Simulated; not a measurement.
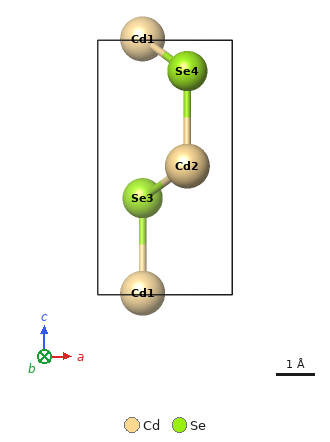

The structure (ball-and-stick view of the cell of the calculation, along the b axis; atoms are numbered from 1 in the order of the input). Near neighbours in the crystal (not all of them lie inside the picture): Cd has 4 Se at 2.51 Å; Se has 4 Cd at 2.51 Å.

# CdSe: phonon calculation

- system: CdSe (P6₃mc, 4 atoms in the cell)
- method: DFT, PBEsol, PAW with the program's default frozen-core files, scalar-relativistic; harmonic phonons by finite displacements, no spin polarisation

The structure derives from an entry of the Crystallography Open Database. It belongs to a series of runs on one base structure; here: zone-centre phonons by PAW under 10 GPa. Figures and captions count atoms from 1; the log counts them from 0 in places.

Input file:
```yaml
crystal:
  lattice:
    - [4.09870154165, 0.0, 0.0]
    - [-2.04935077083, 3.5495796576, 0.0]
    - [0.0, 0.0, 6.72977890095]
  atoms:
    - { symbol: Cd, position: [0.333333333333, 0.666666666667, 0.005682592576] }
    - { symbol: Cd, position: [0.666666666667, 0.333333333333, 0.505682592576] }
    - { symbol: Se, position: [0.333333333333, 0.666666666667, 0.379317407424] }
    - { symbol: Se, position: [0.666666666667, 0.333333333333, 0.879317407424] }
kpoints:
  mp_grid: { grid: [6, 6, 4] }
scf:
  occupations: { method: fixed }
hamiltonian:
  xc: pbesol
  pseudopotentials: { kind: paw }
phonons:
  supercell: [1, 1, 1]
```

Machine: 1 thread of Intel Xeon (Sapphire Rapids), 64 GiB of memory available, shared host.

Run as:
```bash
dft run input.yaml --threads 1 --pin off --max-ram 3072MiB --backend cpu --events-out ev --progress --plain --runs-dir out
```

The program's output:
```
Engine: dft, x86_64-unknown-linux-gnu
Pseudopotentials: kind: paw
Pseudopotential: Cd, paw, valence charge 20, recommended cutoff 420 eV (normal), Cd.paw
Pseudopotential: Se, paw, valence charge 16, recommended cutoff 420 eV (normal), Se.paw
Functional definition: PBEsol
  exchange = pbesol_x
  correlation = pbesol_c
Crystal: 4 atoms, lattice volume = 97.909 Å³
Basis set: ecut = 420 eV, 1919 PW (Γ), exchange–correlation on 60×60×90 points (8 copies of the dense FFT grid, shifted against one another)
Bands: 44, of which v1, the nominal top of the filled ones, is band 36 counted from 1 (35 counted from 0)
Symmetry: 12 space group operations
k-points: 21 of 144 (time reversal used)
Non-local potential: Cd, projectors of the file, l = 0: 3, l = 1: 2, l = 2: 2, l = 3: 1
Non-local potential: Se, projectors of the file, l = 0: 2, l = 1: 2, l = 2: 3, l = 3: 1
PAW form: soft (Blöchl's): semilocal exchange-correlation on the pseudo side does not see the compensation charge
PAW frozen core: Cd, regenerated for the run's functional, and the local potential with it (the file was generated under x = pbe(κ = 0.804, μ = 0.2195149727645171), c = pbe(β = 0.06672455060314922))
PAW frozen core: Se, regenerated for the run's functional, and the local potential with it (the file was generated under x = pbe(κ = 0.804, μ = 0.2195149727645171), c = pbe(β = 0.06672455060314922))
PAW one-centre angular grid: Cd, 590 points (default); XC on 64 Gauss nodes
PAW one-centre angular grid: Se, 590 points (default); XC on 64 Gauss nodes
Initial density: superposition of atomic densities (neutral atoms: chi_scale 0, normalization atom), corrected by the library's trained network
Initial wavefunctions: pseudopotential atomic-orbital guess
Functional: x = pbesol(κ = 0.804, μ = 0.12345679012345678), c = pbesol(β = 0.046)
SCF iter   1: F=—  HF=-27218.416307 eV  |F-HF|=—  |Δ(HF+E_count)|=         —  Δρ=4.32e-3  dr2=1.95e-2  ethr=1.77e-3  ⟨swp⟩=4.8  Hψ=2823  notcnv=0  defer=123
preconditioner: auto → Resta (q_TF=auto, 2.592 Å⁻¹)  ε∞=4.2  [insulator: Δε(μ)=0.772 eV  Ē_g=12.678 eV  n_scr=34 (ndim 8)  ℏωp=22.5 eV  f_vac=0.160  ε∞_Penn≈4.2]
SCF iter   2: F=—  HF=-27218.411551 eV  |F-HF|=—  |Δ(HF+E_count)|=   4.76e-3  Δρ=1.60e-3  dr2=3.44e-3  ethr=2.71e-5  ⟨swp⟩=2.1  Hψ=1541  notcnv=0  defer=124
SCF iter   3: F=—  HF=-27218.410856 eV  |F-HF|=—  |Δ(HF+E_count)|=   6.95e-4  Δρ=5.71e-4  dr2=4.73e-4  ethr=4.78e-6  ⟨swp⟩=2.2  Hψ=1129  notcnv=0  defer=124
SCF iter   4: F=—  HF=-27218.410905 eV  |F-HF|=—  |Δ(HF+E_count)|=   4.92e-5  Δρ=1.76e-4  dr2=3.50e-5  ethr=6.57e-7  ⟨swp⟩=2.0  Hψ=1285  notcnv=0  defer=124
SCF iter   5: F=—  HF=-27218.410943 eV  |F-HF|=—  |Δ(HF+E_count)|=   3.81e-5  Δρ=7.38e-5  dr2=7.14e-6  ethr=4.87e-8  ⟨swp⟩=2.0  Hψ=1451  notcnv=0  defer=61
SCF iter   6: F=—  HF=-27218.410948 eV  |F-HF|=—  |Δ(HF+E_count)|=   5.40e-6  Δρ=2.62e-5  dr2=6.14e-7  ethr=9.92e-9  ⟨swp⟩=2.0  Hψ=1451  notcnv=0  defer=61
SCF iter   7: F=—  HF=-27218.410949 eV  |F-HF|=—  |Δ(HF+E_count)|=   3.33e-7  Δρ=6.90e-6  dr2=4.84e-8  ethr=8.52e-10  ⟨swp⟩=3.1  Hψ=1579  notcnv=0  defer=61
SCF iter   8: F=—  HF=-27218.410949 eV  |F-HF|=—  |Δ(HF+E_count)|=   5.25e-8  Δρ=1.59e-6  dr2=3.01e-9  ethr=6.72e-11  ⟨swp⟩=2.0  Hψ=1451  notcnv=0  defer=61
SCF iter   9: F=—  HF=-27218.410949 eV  |F-HF|=—  |Δ(HF+E_count)|=   4.46e-9  Δρ=3.23e-7  dr2=1.39e-10  ethr=4.19e-12  ⟨swp⟩=2.0  Hψ=1226  notcnv=0  defer=61
SCF iter  10: F=-27218.410949 eV  HF=-27218.410949 eV  |F-HF|=1.09e-11  |Δ(HF+E_count)|=  9.82e-11  Δρ=8.98e-8  dr2=7.04e-12  ethr=1.00e-12  ⟨swp⟩=9.9  Hψ=4502  notcnv=0
SCF 1 converged in 10 iterations: F = -27218.410949 eV  dr2 = 7.04e-12
  greatest PAW one-centre occupation: 1.000 electrons in one spin orbital (limit 2), on the Cd atom at site 1 (counted from 0), in its partial waves of l = 0
Symmetry: 2 space group operations
k-points: 47 of 144 (time reversal used)
Initial density: handed on by an earlier stage of this run
Initial wavefunctions: those handed on with the density
iter 1 solved again at ethr=8.11e-8 eV; its pass at ethr=3.10e-3 eV (dr2=5.84e-5 eV) is discarded
SCF iter   1: F=—  HF=-27218.410924 eV  |F-HF|=—  |Δ(HF+E_count)|=         —  Δρ=1.33e-4  dr2=1.38e-5  ethr=8.11e-8  ⟨swp⟩=2.7  Hψ=7684  notcnv=0  defer=229
preconditioner: auto → Resta (q_TF=auto, 2.592 Å⁻¹)  ε∞=4.1  [insulator: Δε(μ)=0.805 eV  Ē_g=12.723 eV  n_scr=34 (ndim 8)  ℏωp=22.5 eV  f_vac=0.153  ε∞_Penn≈4.1]
SCF iter   2: F=—  HF=-27218.410918 eV  |F-HF|=—  |Δ(HF+E_count)|=   6.16e-6  Δρ=5.63e-5  dr2=1.83e-6  ethr=1.92e-8  ⟨swp⟩=2.0  Hψ=2595  notcnv=0  defer=137
SCF iter   3: F=—  HF=-27218.410922 eV  |F-HF|=—  |Δ(HF+E_count)|=   4.06e-6  Δρ=1.23e-5  dr2=7.69e-8  ethr=2.54e-9  ⟨swp⟩=2.0  Hψ=3023  notcnv=0  defer=137
SCF iter   4: F=—  HF=-27218.410922 eV  |F-HF|=—  |Δ(HF+E_count)|=   2.05e-8  Δρ=3.10e-6  dr2=1.26e-8  ethr=1.07e-10  ⟨swp⟩=2.0  Hψ=2827  notcnv=0  defer=137
SCF iter   5: F=—  HF=-27218.410922 eV  |F-HF|=—  |Δ(HF+E_count)|=   2.26e-9  Δρ=1.03e-6  dr2=1.84e-9  ethr=1.74e-11  ⟨swp⟩=2.0  Hψ=3501  notcnv=0  defer=137
SCF iter   6: F=—  HF=-27218.410922 eV  |F-HF|=—  |Δ(HF+E_count)|=  2.80e-10  Δρ=3.64e-7  dr2=1.89e-10  ethr=2.56e-12  ⟨swp⟩=2.0  Hψ=3106  notcnv=0  defer=137
SCF iter   7: F=—  HF=-27218.410922 eV  |F-HF|=—  |Δ(HF+E_count)|=  4.37e-11  Δρ=1.24e-7  dr2=2.19e-11  ethr=1.00e-12  ⟨swp⟩=2.0  Hψ=3247  notcnv=0  defer=137
SCF iter   8: F=-27218.410922 eV  HF=-27218.410922 eV  |F-HF|=7.28e-12  |Δ(HF+E_count)|=  1.09e-11  Δρ=5.38e-8  dr2=3.22e-12  ethr=1.00e-12  ⟨swp⟩=5.0  Hψ=8538  notcnv=0
SCF 2 converged in 8 iterations: F = -27218.410922 eV  dr2 = 3.22e-12
  greatest PAW one-centre occupation: 1.000 electrons in one spin orbital (limit 2), on the Cd atom at site 0 (counted from 0), in its partial waves of l = 0
iter 1 solved again at ethr=1.00e-12 eV; its pass at ethr=3.10e-3 eV (dr2=4.67e-10 eV) is discarded
SCF iter   1: F=—  HF=-27218.410924 eV  |F-HF|=—  |Δ(HF+E_count)|=         —  Δρ=1.83e-6  dr2=1.50e-9  ethr=1.00e-12  ⟨swp⟩=3.0  Hψ=9071  notcnv=0  defer=137
preconditioner: auto → Resta (q_TF=auto, 2.592 Å⁻¹)  ε∞=4.1  [insulator: Δε(μ)=0.805 eV  Ē_g=12.722 eV  n_scr=34 (ndim 8)  ℏωp=22.5 eV  f_vac=0.153  ε∞_Penn≈4.1]
SCF iter   2: F=—  HF=-27218.410924 eV  |F-HF|=—  |Δ(HF+E_count)|=   5.67e-7  Δρ=7.58e-7  dr2=1.45e-10  ethr=1.00e-12  ⟨swp⟩=3.0  Hψ=3842  notcnv=0  defer=137
SCF iter   3: F=—  HF=-27218.410924 eV  |F-HF|=—  |Δ(HF+E_count)|=    0.00e0  Δρ=3.80e-7  dr2=3.50e-11  ethr=1.00e-12  ⟨swp⟩=1.0  Hψ=1931  notcnv=0  defer=137
SCF iter   4: F=-27218.410924 eV  HF=-27218.410924 eV  |F-HF|=7.28e-12  |Δ(HF+E_count)|=  7.28e-12  Δρ=3.50e-8  dr2=1.03e-12  ethr=1.00e-12  ⟨swp⟩=4.0  Hψ=8849  notcnv=0
SCF 3 converged in 4 iterations: F = -27218.410924 eV  dr2 = 1.03e-12
iter 1 solved again at ethr=3.01e-8 eV; its pass at ethr=3.10e-3 eV (dr2=2.17e-5 eV) is discarded
SCF iter   1: F=—  HF=-27218.410944 eV  |F-HF|=—  |Δ(HF+E_count)|=         —  Δρ=1.62e-4  dr2=1.68e-5  ethr=3.01e-8  ⟨swp⟩=2.0  Hψ=7313  notcnv=0  defer=137
preconditioner: auto → Resta (q_TF=auto, 2.592 Å⁻¹)  ε∞=4.1  [insulator: Δε(μ)=0.806 eV  Ē_g=12.723 eV  n_scr=34 (ndim 8)  ℏωp=22.5 eV  f_vac=0.153  ε∞_Penn≈4.1]
SCF iter   2: F=—  HF=-27218.410943 eV  |F-HF|=—  |Δ(HF+E_count)|=   1.42e-6  Δρ=7.47e-5  dr2=3.17e-6  ethr=2.33e-8  ⟨swp⟩=2.0  Hψ=3163  notcnv=0  defer=137
SCF iter   3: F=—  HF=-27218.410921 eV  |F-HF|=—  |Δ(HF+E_count)|=   2.15e-5  Δρ=9.50e-6  dr2=9.17e-8  ethr=4.40e-9  ⟨swp⟩=2.0  Hψ=3247  notcnv=0  defer=137
SCF iter   4: F=—  HF=-27218.410921 eV  |F-HF|=—  |Δ(HF+E_count)|=   6.87e-8  Δρ=4.77e-6  dr2=1.89e-8  ethr=1.27e-10  ⟨swp⟩=2.0  Hψ=3247  notcnv=0  defer=137
SCF iter   5: F=—  HF=-27218.410921 eV  |F-HF|=—  |Δ(HF+E_count)|=   4.14e-9  Δρ=9.93e-7  dr2=1.17e-9  ethr=2.63e-11  ⟨swp⟩=2.0  Hψ=3529  notcnv=0  defer=137
SCF iter   6: F=—  HF=-27218.410921 eV  |F-HF|=—  |Δ(HF+E_count)|=  5.64e-10  Δρ=3.55e-7  dr2=1.95e-10  ethr=1.62e-12  ⟨swp⟩=2.0  Hψ=3247  notcnv=0  defer=137
SCF iter   7: F=—  HF=-27218.410921 eV  |F-HF|=—  |Δ(HF+E_count)|=  1.42e-10  Δρ=1.46e-7  dr2=2.55e-11  ethr=1.00e-12  ⟨swp⟩=2.0  Hψ=3242  notcnv=0  defer=137
SCF iter   8: F=-27218.410921 eV  HF=-27218.410921 eV  |F-HF|=1.46e-11  |Δ(HF+E_count)|=  3.64e-12  Δρ=4.71e-8  dr2=2.30e-12  ethr=1.00e-12  ⟨swp⟩=5.0  Hψ=8594  notcnv=0
SCF 4 converged in 8 iterations: F = -27218.410921 eV  dr2 = 2.30e-12
iter 1 solved again at ethr=1.00e-12 eV; its pass at ethr=3.10e-3 eV (dr2=5.05e-10 eV) is discarded
SCF iter   1: F=—  HF=-27218.410920 eV  |F-HF|=—  |Δ(HF+E_count)|=         —  Δρ=1.56e-6  dr2=8.70e-10  ethr=1.00e-12  ⟨swp⟩=3.0  Hψ=8948  notcnv=0  defer=137
SCF iter   2: F=—  HF=-27218.410920 eV  |F-HF|=—  |Δ(HF+E_count)|=   1.30e-8  Δρ=7.88e-7  dr2=2.19e-10  ethr=1.00e-12  ⟨swp⟩=3.0  Hψ=3858  notcnv=0  defer=137
SCF iter   3: F=—  HF=-27218.410920 eV  |F-HF|=—  |Δ(HF+E_count)|=  7.28e-12  Δρ=3.14e-7  dr2=3.55e-11  ethr=1.00e-12  ⟨swp⟩=1.0  Hψ=1931  notcnv=0  defer=137
SCF iter   4: F=-27218.410920 eV  HF=-27218.410920 eV  |F-HF|=3.64e-12  |Δ(HF+E_count)|=  3.64e-12  Δρ=4.24e-8  dr2=1.66e-12  ethr=1.00e-12  ⟨swp⟩=4.0  Hψ=8797  notcnv=0
SCF 5 converged in 4 iterations: F = -27218.410920 eV  dr2 = 1.66e-12
SCF converged after 10 iterations
Free energy (F): -27218.410949 eV
Harris-Foulkes:  -27218.410949 eV  (|F-HF|=1.09e-11)
Internal energy: -27218.410949 eV  (E = F + TS)
E sigma→0 (E₀):  -27218.410949 eV
Fermi energy:    9.544804 eV
--- Per-component energies (eV) ---
  E_band       = -1662.778416
  E_kinetic    = 1254.735389
  E_local      = -12120.120762  (includes V_loc(G=0)·N_el)
  E_nonlocal   = -1113.332259
  E_hartree    = 5799.745368
  E_xc         = -561.272788
  E_vxc        = -643.205499  (∫ρ·V_xc dr)
  E_paw        = -11761.863541  (= ΣΔE_a)
  E_vpaw       = -640.345028  (= ΣTr[D̂ρ^β])
  E_aug_tail   = -0.001192  (compensation charges beyond the density's cutoff)
  E_ewald      = -8719.001983
  E_core_change = 2.700820  (= ΣΔE_core)
  E_smearing   = -0.000000  (= −TS)
  E_closure    = 0.000000  (closes the sum)
  Σ components = -27218.410949   (vs F -27218.410949, Δ=0.00e0)
--- Forces (eV/Å), atoms counted from 1 ---
  atom   1  Cd    -0.00000000    -0.00000000    -0.00069360
  atom   2  Cd     0.00000000     0.00000000    -0.00069360
  atom   3  Se     0.00000000    -0.00000000     0.00069380
  atom   4  Se     0.00000000     0.00000000     0.00069380
  max |Σ_I F_I| component: 4.11e-7 eV/Å
--- Band table (eV; the first three rows and the last of 21) ---
  k-point 0: bands = ["-92.3487", "-92.3486", "-53.4536", "-53.4529", "-53.4527", "-53.4527", "-53.4525", "-53.4525", "-37.5342", "-37.5339", "-37.5309", "-37.5309", "-37.5308", "-37.5308", "-37.5250", "-37.5250", "-37.5249", "-37.5249", "-3.9952", "-3.4713", "1.0264", "1.0497", "1.0497", "1.1502", "1.1502", "1.5343", "1.5343", "1.6277", "1.6277", "1.9870", "4.1614", "8.5543", "8.5543", "9.4399", "9.5448", "9.5448", "10.3502", "11.8032", "15.3223", "15.3223", "15.5202", "16.6273", "16.6273", "17.5114"]
  k-point 1: bands = ["-92.3487", "-92.3486", "-53.4535", "-53.4530", "-53.4526", "-53.4526", "-53.4526", "-53.4526", "-37.5341", "-37.5339", "-37.5309", "-37.5309", "-37.5308", "-37.5308", "-37.5250", "-37.5250", "-37.5249", "-37.5249", "-3.9188", "-3.5473", "1.0607", "1.0607", "1.0696", "1.1315", "1.1315", "1.5511", "1.5511", "1.6174", "1.6174", "1.6506", "4.9091", "8.1210", "8.6865", "8.6865", "9.3848", "9.3848", "11.4534", "11.9039", "15.1290", "15.4167", "15.4167", "16.2967", "16.2967", "16.7545"]
  k-point 2: bands = ["-92.3487", "-92.3487", "-53.4532", "-53.4532", "-53.4526", "-53.4526", "-53.4526", "-53.4526", "-37.5340", "-37.5340", "-37.5308", "-37.5308", "-37.5308", "-37.5308", "-37.5249", "-37.5249", "-37.5249", "-37.5249", "-3.7329", "-3.7329", "1.0923", "1.0923", "1.0923", "1.0923", "1.2524", "1.2524", "1.5875", "1.5875", "1.5875", "1.5875", "6.4239", "6.4239", "9.0219", "9.0219", "9.0219", "9.0219", "12.0473", "12.0473", "15.4550", "15.4550", "15.7563", "15.7563", "15.7563", "15.7563"]
  k-point 20: bands = ["-92.3486", "-92.3486", "-53.4533", "-53.4533", "-53.4530", "-53.4530", "-53.4529", "-53.4529", "-37.5339", "-37.5339", "-37.5310", "-37.5310", "-37.5309", "-37.5309", "-37.5249", "-37.5249", "-37.5249", "-37.5249", "-3.3413", "-3.3413", "1.2483", "1.2483", "1.2652", "1.2652", "1.5274", "1.5274", "1.5450", "1.5450", "2.1959", "2.1959", "4.6368", "4.6368", "6.4025", "6.4025", "8.0350", "8.0350", "13.3417", "13.3417", "15.1243", "15.1243", "16.1240", "16.1240", "18.3896", "18.3896"]
--- Phonons: 4 displaced members + reference (amplitude 0.0025 Å, Σ member SCF iterations 24) ---
  symmetry images taken by strict's conditions (phonons.symmetry_images: auto; settled by no image being taken that strict refuses)
  ASR residual: 1.272e-4 → 0.000e0 eV/Å²; symmetrization residual: 1.082e-4 eV/Å²
  largest component of a force at the reference: 6.9e-4 eV/Å
  ASR residual per site (eV/Å²): 7.71e-5 7.71e-5 1.27e-4 1.27e-4
  Γ frequencies (cm⁻¹): -19.17 -19.17 0.00 0.00 0.00 134.04 212.36 212.81 212.81 220.60 220.60 232.11
  density of states and harmonic sums: on the 17×17×9 q-mesh, interpolated from the force constants of a 1×1×1 supercell (no non-analytic term)
  largest difference from the sums on the solved wave vectors: F 9.54e-1 eV, S 1.38e-3 and C_V 4.28e-4 eV/K
  zero-point energy: 0.110295 eV/cell   skipped modes (ω ≤ 0): 25, of them read as no rigid motion or as one in doubt: 22 (2.691e-2 modes/cell left out, lowest -19.17 cm⁻¹)   left out of the sums: 2.34e-3 of the cell's modes: C_V's classical limit lies that fraction below 3 k_B per atom; for a crystal, a wire or a layer, F and S can be off by more, and a phonons.interpolated_qmesh denser along its periods is the remedy for the sampling
```

Results in brief:

| quantity | value |
| --- | --- |
| outcome | converged |
| space group (tolerance 0.01 Å) | P6₃mc (186) |
| electrons treated | 72 |
| free energy | −27218.4109 eV |
| Fermi energy | 9.545 eV |
| gap on the k-point mesh | 0.81 eV |
| largest force (length of the vector) | 0.001 eV/Å |
| wall time | 48 s |
| peak memory | 0.49 GiB |
